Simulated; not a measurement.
# Geometry relaxation, with input and output: CH10F2O2Si2

CH10F2O2Si2, computed with RKS PBE0-D4/def2-SVP.

The input holds or restrains some coordinates. Figures and captions count atoms from 1; the log counts them from 0 in places.

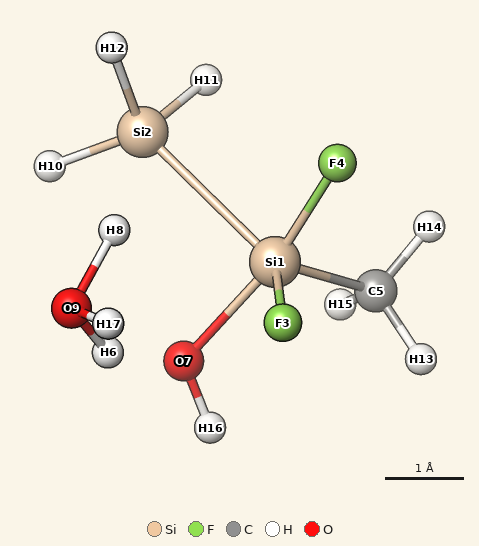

Figure 1. The starting structure (ball-and-stick view, seen at a tilt; atoms are numbered from 1 in the order of the input). Bond lengths as drawn: C–H 1.08 to 1.09 Å, C–Si 1.90 Å, F–Si 1.65 to 1.68 Å, H–O 0.96 to 1.25 Å, H–Si 1.47 Å, O–Si 1.81 Å and Si–Si 2.47 Å.

Input file:
```yaml
crystal:
  periodic: [false, false, false]
  atoms:
    - {symbol: Si, position_ang: [-0.448400, 0.566300, 0.064700]}
    - {symbol: Si, position_ang: [1.567100, -0.220200, -1.120700]}
    - {symbol: F, position_ang: [-2.002200, 0.149600, -0.321200]}
    - {symbol: F, position_ang: [-0.545300, 1.719800, -1.147800]}
    - {symbol: C, position_ang: [-0.159700, 1.765300, 1.507300]}
    - {symbol: H, position_ang: [-0.722900, -1.930700, 0.059400]}
    - {symbol: O, position_ang: [-0.377100, -0.953400, 1.051400]}
    - {symbol: H, position_ang: [-0.065200, -1.251100, -1.242900]}
    - {symbol: O, position_ang: [-0.795100, -2.224400, -0.969700]}
    - {symbol: H, position_ang: [2.286000, -1.389100, -0.590300]}
    - {symbol: H, position_ang: [2.397100, 0.926900, -0.742600]}
    - {symbol: H, position_ang: [1.673300, -0.255600, -2.588100]}
    - {symbol: H, position_ang: [-1.062900, 1.900700, 2.096600]}
    - {symbol: H, position_ang: [0.136700, 2.739700, 1.136700]}
    - {symbol: H, position_ang: [0.617400, 1.404000, 2.173100]}
    - {symbol: H, position_ang: [-0.815000, -0.964500, 1.901400]}
    - {symbol: H, position_ang: [-1.683800, -1.983500, -1.267200]}
basis:
  gaussian: {orbitals: def2-SVP}
hamiltonian: {xc: pbe0, dispersion: d4}
relax: {f_tol: 0.04, max_steps: 150, escape_saddle: false, constraints: [{distance: [0, 6]}, {distance: [5, 8]}, {distance: [1, 7]}, {distance: [0, 1]}, {distance: [5, 6]}, {distance: [7, 8]}]}
```

Hardware: 4 CPU threads and a GPU, shared host.

Launch command:
```bash
dft run in.yaml --threads 4 --pin off --events-out ev --progress --plain --max-ram 46080MiB --backend cuda --devices 0, --max-vram 37GiB
```

Output:
```
Functional definition: PBE0
  name "PBE0"
  cite "Adamo & Barone, J. Chem. Phys. 110, 6158 (1999) doi:10.1063/1.478522"
  cite "Perdew, Burke & Ernzerhof, Phys. Rev. Lett. 77, 3865 (1996) doi:10.1103/PhysRevLett.77.3865"
  parent pbe
  parameter a = 0.25
  parameter kappa = 0.804
  parameter beta = 0.06672455060314922
  exchange = (1 - a)*pbe_x(kappa = kappa, mu = beta*pi^2/3) + a*exact_x
  correlation = pbe_c(beta = beta)
1614 factors; integrals over basis functions are off by at most 6.4e-4 eV
mean field evaluation 1: about -26444.1939 eV, gradient 7.4e1 eV
mean field evaluation 2: about -26438.1906 eV, gradient 9.4e1 eV
mean field evaluation 4: about -26454.2005 eV, gradient 2.7e0 eV
mean field evaluation 8: about -26454.2334 eV, gradient 1.6e-1 eV
mean field evaluation 16: about -26454.2334 eV, gradient 2.4e-5 eV
mean field -26454.23342694 eV, -972.1751471165 hartree, gradient 2.4e-5 eV, S^2 0.000000; 0 other end points of the search recorded, 0 dependent functions left out
the calculation of the forces begins
reference -26454.23345741 eV, -972.1751482362 hartree; 39, 39 occupied and 117, 117 virtual orbitals, 1614 factors
relax step   1: F+E_penalty+E_count = -26454.58492115 eV  Δ(F+E_penalty+E_count) = +0.000e0 eV  max|allowed force component| = 7.837e-1 eV/Å  Δτ_max = 0.0000 Å  (28 SCF iters, accepted)
  distance Si 0 - O 6 held at 1.813325 Å   reaction = -3.6283e-1 eV/Å
  distance H 5 - O 8 held at 1.072623 Å   reaction = +8.2593e-2 eV/Å
  distance Si 1 - H 7 held at 1.934448 Å   reaction = +1.6548e-1 eV/Å
  distance Si 0 - Si 1 held at 2.466981 Å   reaction = -5.2579e-1 eV/Å
  distance H 5 - O 6 held at 1.434837 Å   reaction = +4.3726e-1 eV/Å
  distance H 7 - O 8 held at 1.246878 Å   reaction = +1.9745e0 eV/Å
these checks for a lower state are left out or cut short: starts, cluster_reference, orbital_swaps, neighbouring_geometries, increment
1614 factors; integrals over basis functions are off by at most 7.1e-4 eV
mean field -26454.43744291 eV, -972.1826445650 hartree, gradient 1.4e-5 eV, S^2 0.000000; 0 other end points of the search recorded, 0 dependent functions left out
[... from here on the field's lines of each further geometry are left out, up to the last ...]
relax step   2: F+E_penalty+E_count = -26454.79269418 eV  Δ(F+E_penalty+E_count) = -2.078e-1 eV  max|allowed force component| = 3.355e-1 eV/Å  Δτ_max = 0.1937 Å  (30 SCF iters, accepted)
relax step   3: F+E_penalty+E_count = -26454.82668525 eV  Δ(F+E_penalty+E_count) = -3.399e-2 eV  max|allowed force component| = 1.703e-1 eV/Å  Δτ_max = 0.0877 Å  (28 SCF iters, accepted)
relax step   4: F+E_penalty+E_count = -26454.84201296 eV  Δ(F+E_penalty+E_count) = -1.533e-2 eV  max|allowed force component| = 1.425e-1 eV/Å  Δτ_max = 0.0818 Å  (28 SCF iters, accepted)
relax step   5: F+E_penalty+E_count = -26454.85482632 eV  Δ(F+E_penalty+E_count) = -1.281e-2 eV  max|allowed force component| = 2.560e-1 eV/Å  Δτ_max = 0.1699 Å  (28 SCF iters, accepted)
relax step   6: F+E_penalty+E_count = -26454.85725349 eV  Δ(F+E_penalty+E_count) = -2.427e-3 eV  max|allowed force component| = 1.747e-1 eV/Å  Δτ_max = 0.1217 Å  (29 SCF iters, accepted)
relax step   7: F+E_penalty+E_count = -26454.86714954 eV  Δ(F+E_penalty+E_count) = -9.896e-3 eV  max|allowed force component| = 1.578e-1 eV/Å  Δτ_max = 0.0880 Å  (28 SCF iters, accepted)
relax step   8: F+E_penalty+E_count = -26454.87223173 eV  Δ(F+E_penalty+E_count) = -5.082e-3 eV  max|allowed force component| = 1.035e-1 eV/Å  Δτ_max = 0.0874 Å  (28 SCF iters, accepted)
relax step   9: F+E_penalty+E_count = -26454.86125398 eV  Δ(F+E_penalty+E_count) = +1.098e-2 eV  max|allowed force component| = 2.119e-1 eV/Å  Δτ_max = 0.1404 Å  (29 SCF iters, rejected (line search))
relax step  10: F+E_penalty+E_count = -26454.87581935 eV  Δ(F+E_penalty+E_count) = -3.588e-3 eV  max|allowed force component| = 4.114e-2 eV/Å  Δτ_max = 0.0688 Å  (28 SCF iters, accepted)
relax step  11: F+E_penalty+E_count = -26454.87840254 eV  Δ(F+E_penalty+E_count) = -2.583e-3 eV  max|allowed force component| = 4.832e-2 eV/Å  Δτ_max = 0.1000 Å  (28 SCF iters, accepted)
relax step  12: F+E_penalty+E_count = -26454.87940375 eV  Δ(F+E_penalty+E_count) = -1.001e-3 eV  max|allowed force component| = 1.363e-1 eV/Å  Δτ_max = 0.0679 Å  (29 SCF iters, accepted)
relax step  13: F+E_penalty+E_count = -26454.88067251 eV  Δ(F+E_penalty+E_count) = -1.269e-3 eV  max|allowed force component| = 6.803e-2 eV/Å  Δτ_max = 0.0086 Å  (23 SCF iters, accepted)
relax step  14: F+E_penalty+E_count = -26454.88182440 eV  Δ(F+E_penalty+E_count) = -1.152e-3 eV  max|allowed force component| = 2.911e-2 eV/Å  Δτ_max = 0.0445 Å  (28 SCF iters, accepted)
relax step  15: F+E_penalty+E_count = -26454.88222471 eV  Δ(F+E_penalty+E_count) = -4.003e-4 eV  max|allowed force component| = 1.231e-1 eV/Å  Δτ_max = 0.0890 Å  (28 SCF iters, accepted)
relax step  16: F+E_penalty+E_count = -26454.88295475 eV  Δ(F+E_penalty+E_count) = -7.300e-4 eV  max|allowed force component| = 4.904e-2 eV/Å  Δτ_max = 0.0119 Å  (23 SCF iters, accepted)
the calculation of the forces begins
reference -26454.52822425 eV, -972.1859807179 hartree; 39, 39 occupied and 117, 117 virtual orbitals, 1614 factors
relax step  17: F+E_penalty+E_count = -26454.88321433 eV  Δ(F+E_penalty+E_count) = -2.596e-4 eV  max|allowed force component| = 7.383e-3 eV/Å  Δτ_max = 0.0135 Å  (23 SCF iters, accepted)
  distance Si 0 - O 6 held at 1.813325 Å   reaction = -9.4317e-2 eV/Å
  distance H 5 - O 8 held at 1.072623 Å   reaction = +3.7643e-1 eV/Å
  distance Si 1 - H 7 held at 1.934448 Å   reaction = +2.1101e-1 eV/Å
  distance Si 0 - Si 1 held at 2.466981 Å   reaction = -2.6861e-1 eV/Å
  distance H 5 - O 6 held at 1.434837 Å   reaction = +5.0673e-2 eV/Å
  distance H 7 - O 8 held at 1.246878 Å   reaction = +1.0453e0 eV/Å
1614 factors; integrals over basis functions are off by at most 6.4e-4 eV
mean field evaluation 128: about -26454.5282 eV, gradient 2.2e-5 eV
```

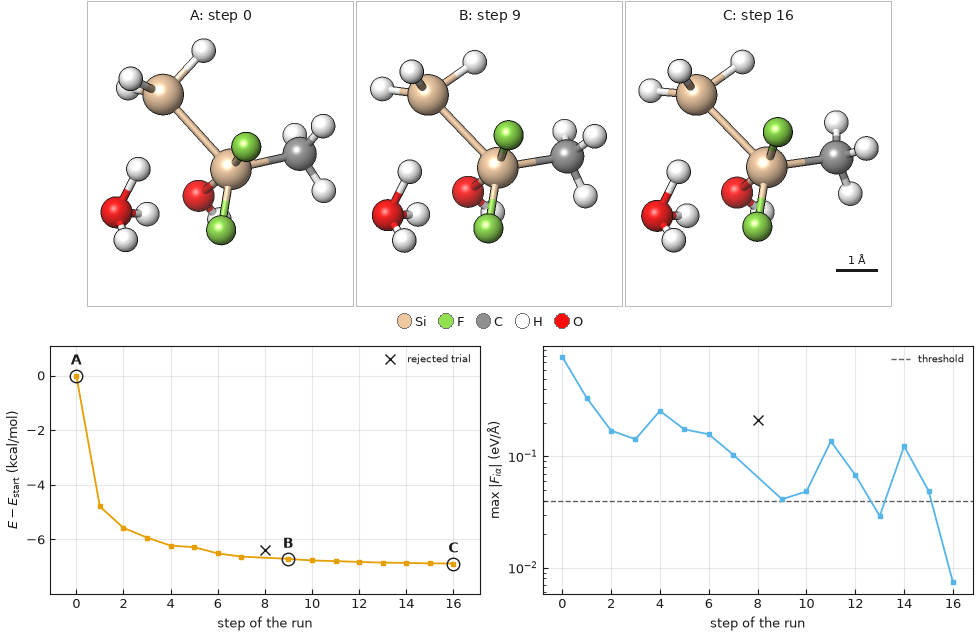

Figure 2. Frames of the restrained relaxation (ball-and-stick view, seen at a tilt) above the curves, on which the letters mark them (the first geometry is step 0 here and step 1 in the log).

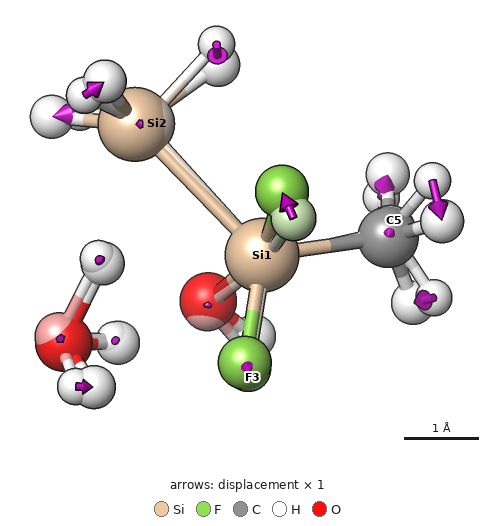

Figure 3. Start (faint) and end (solid) with the displacements as pink arrows, at true length (ball-and-stick view, seen at a tilt). The two geometries are laid on each other by the best rigid fit. The energy falls by 6.88 kcal/mol in 16 geometry steps. The largest force component left free by the constraints goes from 0.78 to 0.0074 eV/Å. The line search rejected the trial step at point 8 (counted from 0) and went back. The largest move after the best rigid fit is that of H14, 0.62 Å. Largest moves by element: H 0.62 Å, F 0.41 Å, C 0.12 Å, O 0.11 Å, Si 0.11 Å. Distances before and after: Si1–C5 1.898 → 1.870 Å, Si2–H10 1.471 → 1.498 Å, Si2–H12 1.472 → 1.488 Å, C5–H13 1.087 → 1.102 Å. Among the angles that change: Si1–Si2–H11 95.1° → 82.4°, Si2–Si1–F4 85.4° → 76.1°, F3–Si1–F4 87.2° → 94.6°. (Atoms are counted from 1 in the order of the input.)

```
mean field -26454.52819366 eV, -972.1859795939 hartree, gradient 2.2e-5 eV, S^2 0.000000; 1 other end points of the search recorded, 0 dependent functions left out
the calculation of the forces begins
reference -26454.52822425 eV, -972.1859807179 hartree; 39, 39 occupied and 117, 117 virtual orbitals, 1614 factors
Total energy: -26454.88324491 eV, -972.1990274866 hartree
Atom 0 at    -0.398773     0.547746     0.011790 Å, force    -0.220485     0.170606     0.075164 eV/Å
Atom 1 at     1.581848    -0.318104    -1.177092 Å, force     0.032132    -0.199009    -0.122284 eV/Å
Atom 2 at    -1.950939     0.186705    -0.457530 Å, force    -0.002125     0.000762     0.002993 eV/Å
Atom 3 at    -0.143962     1.665353    -1.215154 Å, force     0.003321     0.004797    -0.002175 eV/Å
Atom 4 at    -0.264624     1.751128     1.436189 Å, force    -0.001885    -0.003098     0.005077 eV/Å
Atom 5 at    -0.749204    -1.929542     0.138994 Å, force    -0.026121    -0.065228    -0.326688 eV/Å
Atom 6 at    -0.301486    -0.926889     1.062569 Å, force    -0.003369    -0.113229     0.020696 eV/Å
Atom 7 at    -0.105925    -1.262154    -1.129301 Å, force    -0.459570    -0.696856     0.196354 eV/Å
Atom 8 at    -0.874479    -2.213805    -0.887661 Å, force     0.681398     0.902042     0.158316 eV/Å
Atom 9 at     2.233207    -1.645555    -0.937490 Å, force    -0.001535    -0.000201    -0.001043 eV/Å
Atom 10 at     2.296136     0.652714    -0.284363 Å, force     0.001600    -0.000367     0.003112 eV/Å
Atom 11 at     1.751047     0.089715    -2.597950 Å, force    -0.001010     0.001513     0.000187 eV/Å
Atom 12 at    -0.956641     1.497009     2.255150 Å, force     0.003199     0.000626    -0.002077 eV/Å
Atom 13 at    -0.477866     2.773852     1.096975 Å, force    -0.001223    -0.000942    -0.000713 eV/Å
Atom 14 at     0.756616     1.736313     1.849371 Å, force    -0.003271     0.001763    -0.004891 eV/Å
Atom 15 at    -0.669885    -0.808898     1.946140 Å, force    -0.003012     0.002104    -0.000120 eV/Å
Atom 16 at    -1.725071    -1.795788    -1.110538 Å, force     0.001954    -0.005283    -0.001910 eV/Å
Dipole moment:    -0.197850    -0.400651     0.461235 e Å
```

Trajectory as extended XYZ (Å, eV, eV/Å), 6 of the 17 frames kept, from step=1 to step=17:
```
17
Properties=species:S:1:pos:R:3:forces:R:3 step=1 energy=-26454.58492
Si   -0.4484    0.5663    0.0647   -0.7295   0.7643   0.2243
Si    1.5671   -0.2202   -1.1207   -0.0544  -0.1142  -0.0936
F    -2.0022    0.1496   -0.3212   -0.6012  -0.4158   0.0326
F    -0.5453    1.7198   -1.1478    0.7837   0.0578  -0.1561
C    -0.1597    1.7653    1.5073    0.1760  -0.6500  -0.6440
H    -0.7229   -1.9307    0.0594   -0.0792   0.3135   0.1408
O    -0.3771   -0.9534    1.0514    0.6174  -0.6021  -0.4586
H    -0.0652   -1.2511   -1.2429   -1.3876  -1.2710   0.6322
O    -0.7951   -2.2244   -0.9697    1.5578   1.1213  -0.3387
H     2.2860   -1.3891   -0.5903    0.1573  -0.4708   0.1669
H     2.3971    0.9269   -0.7426    0.1212   0.6118   0.3216
H     1.6733   -0.2556   -2.5881   -0.1453  -0.0323  -0.5096
H    -1.0629    1.9007    2.0966   -0.5336  -0.0523   0.2045
H     0.1367    2.7397    1.1367    0.1067   0.4495  -0.2540
H     0.6174    1.4040    2.1731    0.3683  -0.2151   0.3614
H    -0.8150   -0.9645    1.9014   -0.2408   0.1706   0.3396
H    -1.6838   -1.9835   -1.2672   -0.1168   0.3349   0.0305
17
Properties=species:S:1:pos:R:3:forces:R:3 step=4 energy=-26454.84201
Si   -0.4380    0.5193    0.0400   -0.2654   0.3347  -0.0382
Si    1.5810   -0.2259   -1.1660    0.0816  -0.1533  -0.1160
F    -2.0161    0.1539   -0.3448    0.0389   0.0115  -0.0286
F    -0.3030    1.6220   -1.2300   -0.0296  -0.0696   0.0425
C    -0.1663    1.7112    1.4510   -0.0382   0.0642   0.0501
H    -0.7402   -1.9443    0.1208   -0.0114   0.0345  -0.1467
O    -0.3514   -0.9581    1.0878   -0.0231  -0.3304   0.0886
H    -0.0826   -1.2102   -1.0899   -0.4052  -0.7668   0.0942
O    -0.8075   -2.2098   -0.9162    0.5876   0.9253   0.0487
H     2.3502   -1.4369   -0.7264   -0.0259   0.0467  -0.0607
H     2.2462    0.9761   -0.5556   -0.0380  -0.1425  -0.0262
H     1.6089   -0.1157   -2.6586   -0.0102   0.0251   0.1264
H    -1.1059    1.8096    2.0253    0.0607  -0.0142  -0.0288
H     0.1127    2.7100    1.0857   -0.0136  -0.0502   0.0261
H     0.6100    1.3392    2.1374   -0.0188   0.0485  -0.0191
H    -0.8260   -0.8888    1.9272    0.0406   0.0498  -0.0909
H    -1.6720   -1.8518   -1.1877    0.0700  -0.0134   0.0786
17
Properties=species:S:1:pos:R:3:forces:R:3 step=7 energy=-26454.86715
Si   -0.4162    0.5310    0.0260   -0.2545   0.2202  -0.0452
Si    1.5703   -0.2583   -1.2056    0.1761  -0.1895  -0.1482
F    -1.9802    0.1472   -0.3966    0.0460   0.0131   0.0149
F    -0.2457    1.6352   -1.2329    0.0074  -0.0141   0.0298
C    -0.2191    1.7359    1.4420    0.0024   0.0234   0.0472
H    -0.7285   -1.9473    0.1615   -0.0247  -0.0213  -0.2608
O    -0.3140   -0.9343    1.0893   -0.0318  -0.1457   0.0973
H    -0.0798   -1.2612   -1.0893   -0.4732  -0.7325   0.1261
O    -0.8247   -2.2360   -0.8670    0.6388   0.9413   0.1192
H     2.2874   -1.5545   -0.9494   -0.0492   0.0693  -0.0149
H     2.2927    0.7778   -0.3862   -0.0751  -0.0797  -0.0474
H     1.6665    0.0916   -2.6578   -0.0491  -0.0247   0.1578
H    -1.1568    1.7570    2.0251    0.0293   0.0070  -0.0068
H    -0.0167    2.7556    1.0846   -0.0192  -0.0552   0.0077
H     0.5896    1.4231    2.1218   -0.0275   0.0354  -0.0383
H    -0.7384   -0.8088    1.9488    0.0460  -0.0402  -0.0728
H    -1.6865   -1.8542   -1.1141    0.0585  -0.0067   0.0344
17
Properties=species:S:1:pos:R:3:forces:R:3 step=11 energy=-26454.87840
Si   -0.4053    0.5493    0.0085   -0.2175   0.1859   0.0448
Si    1.5760   -0.2979   -1.1927    0.0399  -0.1835  -0.1054
F    -1.9667    0.1653   -0.4149    0.0214   0.0293  -0.0214
F    -0.2022    1.6517   -1.2417   -0.0055  -0.0028   0.0273
C    -0.2451    1.7481    1.4349   -0.0483   0.0089   0.0155
H    -0.7331   -1.9240    0.1509    0.0077  -0.0615  -0.2812
O    -0.2850   -0.9166    1.0690   -0.0247  -0.1810   0.0505
H    -0.1000   -1.2615   -1.1240   -0.4498  -0.7084   0.2096
O    -0.8521   -2.2236   -0.8722    0.6429   0.9212   0.1163
H     2.2465   -1.6149   -0.9506   -0.0004  -0.0035   0.0036
H     2.2863    0.6901   -0.3142   -0.0114  -0.0055  -0.0050
H     1.7273    0.1014   -2.6178   -0.0080   0.0038  -0.0035
H    -1.0836    1.5980    2.1369    0.0317   0.0124   0.0036
H    -0.2622    2.7926    1.0961    0.0007  -0.0184  -0.0220
H     0.6888    1.5732    1.9913   -0.0031   0.0027  -0.0137
H    -0.6776   -0.8014    1.9434    0.0175   0.0002  -0.0222
H    -1.7119   -1.8300   -1.1028    0.0068   0.0003   0.0033
17
Properties=species:S:1:pos:R:3:forces:R:3 step=14 energy=-26454.88182
Si   -0.4012    0.5471    0.0117   -0.2178   0.1684   0.0699
Si    1.5784   -0.3097   -1.1855    0.0302  -0.1956  -0.1163
F    -1.9573    0.1773   -0.4382   -0.0035   0.0008   0.0000
F    -0.1694    1.6573   -1.2257    0.0058   0.0171  -0.0050
C    -0.2578    1.7496    1.4361   -0.0073   0.0086   0.0249
H    -0.7388   -1.9288    0.1438   -0.0239  -0.0631  -0.3160
O    -0.2904   -0.9245    1.0654   -0.0120  -0.1340   0.0240
H    -0.1048   -1.2612   -1.1287   -0.4463  -0.6936   0.2017
O    -0.8666   -2.2168   -0.8815    0.6745   0.8905   0.1451
H     2.2417   -1.6304   -0.9437   -0.0007  -0.0034   0.0012
H     2.2864    0.6711   -0.2988    0.0041   0.0021   0.0082
H     1.7414    0.0960   -2.6074   -0.0063   0.0018  -0.0056
H    -1.0263    1.5490    2.2020    0.0291   0.0049  -0.0240
H    -0.3729    2.7845    1.0855    0.0006  -0.0167   0.0114
H     0.7268    1.6558    1.9224   -0.0248   0.0071  -0.0204
H    -0.6679   -0.8094    1.9457    0.0019   0.0046   0.0010
H    -1.7213   -1.8071   -1.1030   -0.0036   0.0002   0.0000
17
Properties=species:S:1:pos:R:3:forces:R:3 step=17 energy=-26454.88321
Si   -0.3988    0.5477    0.0118   -0.2205   0.1706   0.0752
Si    1.5818   -0.3181   -1.1771    0.0321  -0.1990  -0.1223
F    -1.9509    0.1867   -0.4575   -0.0021   0.0008   0.0030
F    -0.1440    1.6654   -1.2152    0.0033   0.0048  -0.0022
C    -0.2646    1.7511    1.4362   -0.0019  -0.0031   0.0051
H    -0.7492   -1.9295    0.1390   -0.0261  -0.0652  -0.3267
O    -0.3015   -0.9269    1.0626   -0.0034  -0.1132   0.0207
H    -0.1059   -1.2622   -1.1293   -0.4596  -0.6969   0.1964
O    -0.8745   -2.2138   -0.8877    0.6814   0.9020   0.1583
H     2.2332   -1.6456   -0.9375   -0.0015  -0.0002  -0.0010
H     2.2961    0.6527   -0.2844    0.0016  -0.0004   0.0031
H     1.7510    0.0897   -2.5979   -0.0010   0.0015   0.0002
H    -0.9566    1.4970    2.2551    0.0032   0.0006  -0.0021
H    -0.4779    2.7739    1.0970   -0.0012  -0.0009  -0.0007
H     0.7566    1.7363    1.8494   -0.0033   0.0018  -0.0049
H    -0.6699   -0.8089    1.9461   -0.0030   0.0021  -0.0001
H    -1.7251   -1.7958   -1.1105    0.0020  -0.0053  -0.0019
```

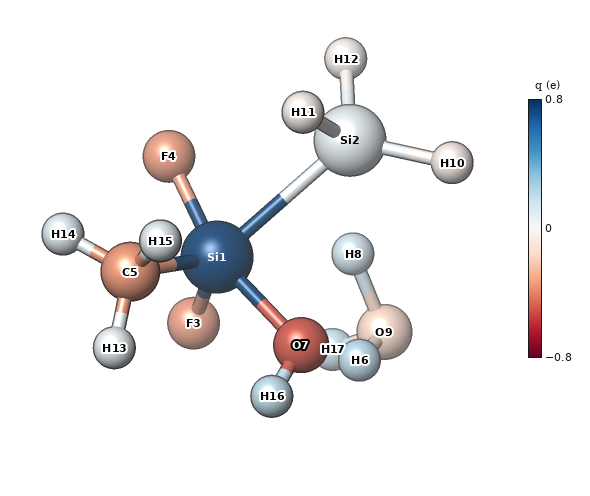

Figure 4. Mulliken charges, as the colour of each atom (ball-and-stick view, seen at an oblique angle; atoms are numbered from 1 in the order of the input; Mulliken charges depend strongly on the basis). By element: Si +0.07 to +0.76, F −0.38 to −0.36, C −0.35, H −0.05 to +0.24 and O −0.50 to −0.18 e.

Summary:

- outcome: converged under the restraints of the input
- total energy: −26454.8832 eV
- mean-field energy: −26454.5282 eV
- dispersion energy: −0.3550 eV
- SCF solution under orbital rotations: stable
- largest force (length of the vector) at the end, held atoms and coordinates included: 1.142 eV/Å
- dipole moment: 3.08 D
- wall time: 22 s (CPU time 37 s)
- peak memory: 0.96 GiB

Hardware used: one NVIDIA H100 GPU, with 4 threads of AMD EPYC 7R13. The machine and GPU were shared with other jobs. The program was a development build.
